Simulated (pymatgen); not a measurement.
# X-ray and neutron powder patterns of VSi₂

VSi₂ (space group P6₄22, No. 181), with a = 4.573 Å and c = 6.374 Å. Both patterns were computed from this one structure by kinematic theory, for Cu Kα radiation (1.5418 Å) and neutrons of 1.225 Å (nuclear scattering alone). The axis Q = 4π sin θ/λ doesn’t depend on the wavelength, so lines of the same planes stand at the same place.

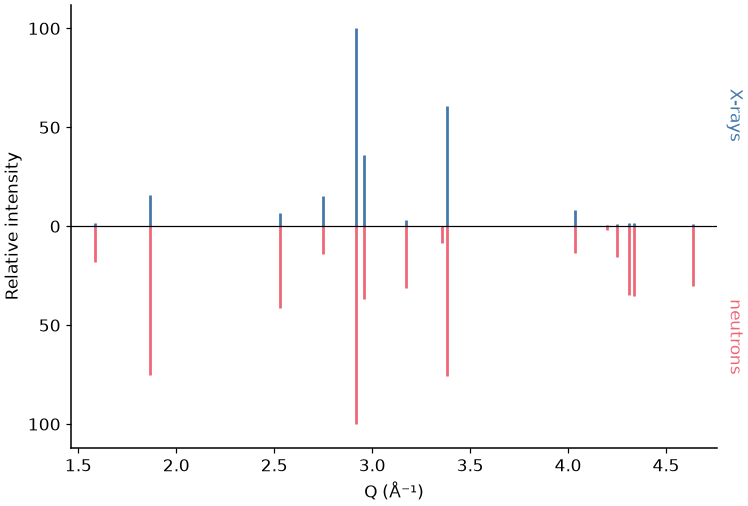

(111), at d = 2.152 Å, is the strongest line with both in the range shown. (101) goes from 16 % with X-rays to 75 % with neutrons. X-rays scatter from electrons, so V with 23 of them outweighs Si with 14, and the atoms' scattering falls off towards high Q. Neutrons scatter from nuclei, without such a fall-off, and with scattering lengths that have nothing to do with the number of electrons: −0.4 fm for V and 4.1 fm for Si. The negative sign of V means a phase opposite to that of the other nuclei. The X-ray pattern was computed with a B factor of 0.4 Å², the neutron pattern with the atoms at rest. Both patterns are scaled to their strongest line in the range shown; lines under about 1 % are missing.

What the underlying runs cost (pymatgen, VSi2), all on 1 thread of Arm Neoverse N1, shared host:

| run | wall time |
| --- | --- |
| X-ray powder pattern | 2.6 s |
| neutron powder pattern | 2.6 s |
